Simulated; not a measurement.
# Atomic motion in the optical modes of Mg₂Sn

Mg₂Sn, cubic, space group Fm3̄m (No. 225). Drawn are two of the zone-centre modes. The arrows give direction and relative size of each atom's displacement. Modes computed with PBEsol by linear response (a plane-wave cutoff of 420 eV and 14 × 14 × 14 k-points), at the computed lattice constants.

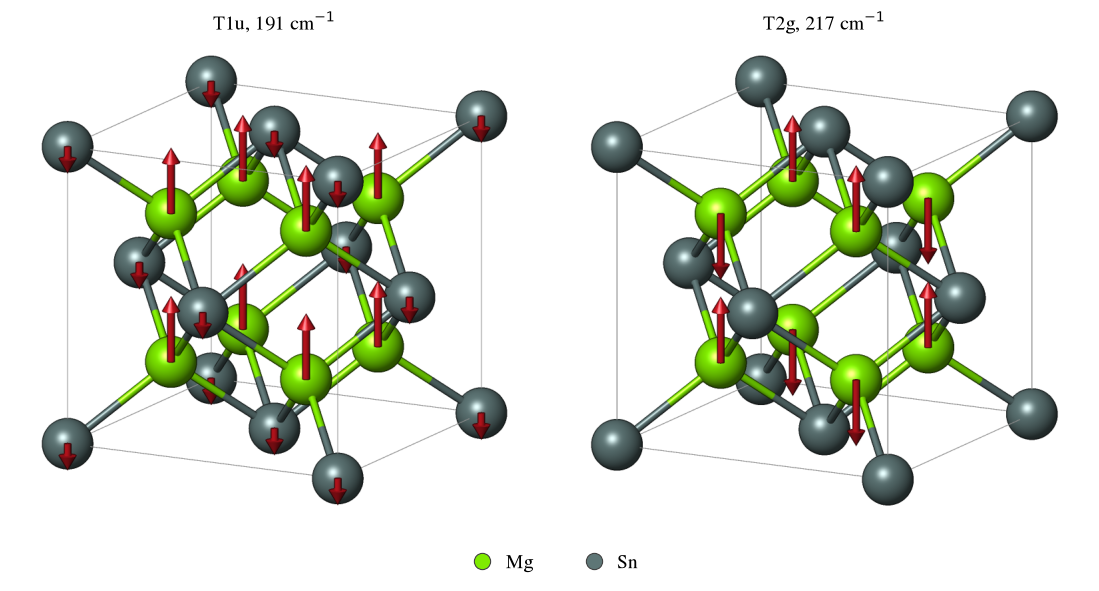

The T1u mode at 191 cm⁻¹ is threefold, so the motion can also point elsewhere; in it Mg has 71 % of the kinetic energy. The T2g mode at 217 cm⁻¹ is threefold, so the motion can also point elsewhere; in it the Sn atom stays at rest and the Mg atoms move.

Measured cost: 31 s on 4 threads of Arm Neoverse V1, shared host (DFPT phonons, PBEsol, Mg2Sn, 3 atoms, k-mesh 14×14×14, cutoff 420 eV).
